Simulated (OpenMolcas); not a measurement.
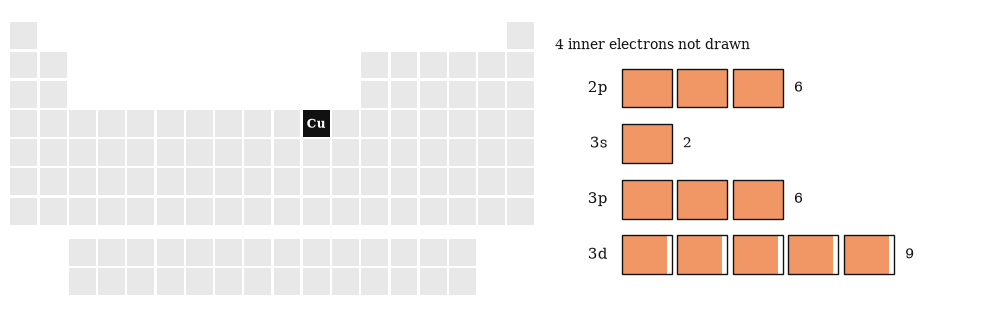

Figure 1. Left, the place of copper in the periodic table; right, the outer shells of the leading configuration of the lowest level: a box for each of the 2l + 1 orbitals, shaded by the share of the shell that is filled, with the electron count at the right.

Cu²⁺: multiconfigurational calculation

System: Cu²⁺, among 6 point charges of −2 e at 1.98 Å, octahedron (Oh), whose field is part of the energies.
Method: state-averaged SS-CASPT2, IPEA shift 0.25, imaginary shift 0.1 hartree, closed shells 3s 3p correlated, active space 9 electrons in the shell 3d, basis ANO-RCC-VTZP, DKH2 scalar Hamiltonian, spin-orbit coupling by RASSI with atomic mean-field integrals (OpenMolcas).

### The input
```
&GATEWAY
Coord
1

Cu 0.0 0.0 0.0
Basis=ANO-RCC-VTZP
Group=XYZ
NoMove
AngMom=0.0 0.0 0.0
AMFI
XField
3 Angstrom 0
1.980000 0.000000 0.000000 -2.000000
0.000000 1.980000 0.000000 -2.000000
0.000000 0.000000 1.980000 -2.000000
&SEWARD
&RASSCF
FileOrb=start.orb
Symmetry=1
Spin=2
nActEl=9 0 0
Inactive=3 6
Ras2=5 0
CIRoot=5 5 1
SDav=5
CIMx=300
Iter=120 100
PrWF=0.3
OrbListing=Nothing
MaxOrb=0
>>> COPY $Project.JobIph JOB001
&RASSI
NrOfJobIphs=1 5
1 2 3 4 5
IphNames
JOB001
EJob
SpinOrbit
DIPRint=1.0
SOCoupling=1000.0
Subsets=2
Property=9
'ANGMOM' 1 'ANGMOM' 2 'ANGMOM' 3 'MLTPL  1' 1 'MLTPL  1' 2 'MLTPL  1' 3
'AMFI' 1 'AMFI' 2 'AMFI' 3
SOProperty=3
'ANGMOM' 1 'ANGMOM' 2 'ANGMOM' 3
>>> COPY JOB001 $Project.JobIph
&CASPT2
Multistate=5 1 2 3 4 5
NoMult
Frozen=2 3
IPEA=0.25
Imaginary=0.1
MaxIter=60
WThr=0.0 0.3 0.05
PrWF=0.5
NoMix
```

The file start.orb holds starting orbitals from an earlier step. A driver script formed the levels outside the program, from RASSI's spin-orbit matrix and the CASPT2 energies (for multi-state variants, the effective Hamiltonian), averaged over the components of each term or state. The log and the time are those of the CASPT2 step.

Hardware: 1 CPU thread, shared host.

### Output (extracts)
```
--- CASPT2 ---
Orbital specifications:
      -----------------------

      Symmetry species                           1   2
                                                ag  au
      Frozen orbitals                            2   3
      Inactive orbitals                          1   3
      Active orbitals                            5   0
      Secondary orbitals                        22  23
      Deleted orbitals                           0   0
      Number of basis functions                 30  29
Type of calculation                        SS-CASPT2
      Fock operator                              state-specific
      IPEA shift                                 0.25
      Real shift                                 0.00
      Imaginary shift                            0.10
      The input orbitals will be transformed to quasi-canonical
Reference energy:       -1658.6672470501
      E2 (Non-variational):      -0.7234365192
      Shift correction:          -0.0001174613
      E2 (Variational):          -0.7235539805
      Total energy:           -1659.3908010306
      Residual norm:              0.0000009421
      Reference weight:           0.93086
      Contributions to the CASPT2 correlation energy
      Active & Virtual Only:         -0.3544989489
      One Inactive Excited:          -0.2837859768
      Two Inactive Excited:          -0.0851515936
Reference energy:       -1658.6672470501
      E2 (Non-variational):      -0.7234397461
      Shift correction:          -0.0001174722
      E2 (Variational):          -0.7235572183
      Total energy:           -1659.3908042684
      Residual norm:              0.0000007404
      Reference weight:           0.93086
      Contributions to the CASPT2 correlation energy
      Active & Virtual Only:         -0.3545024061
      One Inactive Excited:          -0.2837855711
      Two Inactive Excited:          -0.0851517689
::    CASPT2 Root  1     Total energy:  -1659.39080103
::    CASPT2 Root  2     Total energy:  -1659.39080427
::    CASPT2 Root  3     Total energy:  -1659.37400294
::    CASPT2 Root  4     Total energy:  -1659.37400294
::    CASPT2 Root  5     Total energy:  -1659.37399451
```

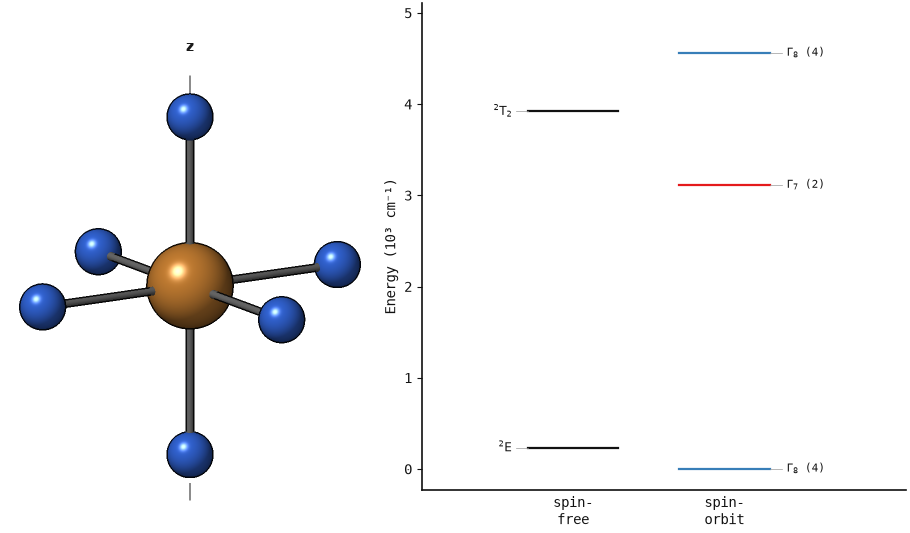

Figure 2. Cu²⁺ (3d⁹) among 6 point charges of −2 e at 1.98 Å, arranged as: octahedron (Oh), with its levels. Labels give the representation in O, Td, D4 or D3 as the site allows (double group for half-integer spin) where it could be assigned and, in brackets, the degeneracy; spin-free states, where drawn, share the zero of the spin-orbit levels. The ground level is Γ₈, 4-fold degenerate, 100 % from states of spin multiplicity 2. The next level lies at 3,110 cm⁻¹ (Γ₇). The lowest spin-free state is ²E, from the free-ion D term; of the same spin there follows at 3,690 cm⁻¹ (²T₂) above it. A ligand-field fit to the spin-free states gives |10Dq| = 3,690 cm⁻¹.

### Results in brief

- outcome: converged
- energy of the lowest spin-free term: −1659.39080 hartree
- energy of the lowest spin-orbit level: −1659.39187 hartree
- CASPT2 correlation energy: −0.7236 hartree
- largest spread among components of a term: 1.9 cm⁻¹
- lowest reference weight: 0.931
- wall time: 0.67 s

### Notes

To bear in mind: orbital doublet at a regular site, Jahn-Teller distortion not allowed for; point charges lack covalency, field too small at true ligand charges.
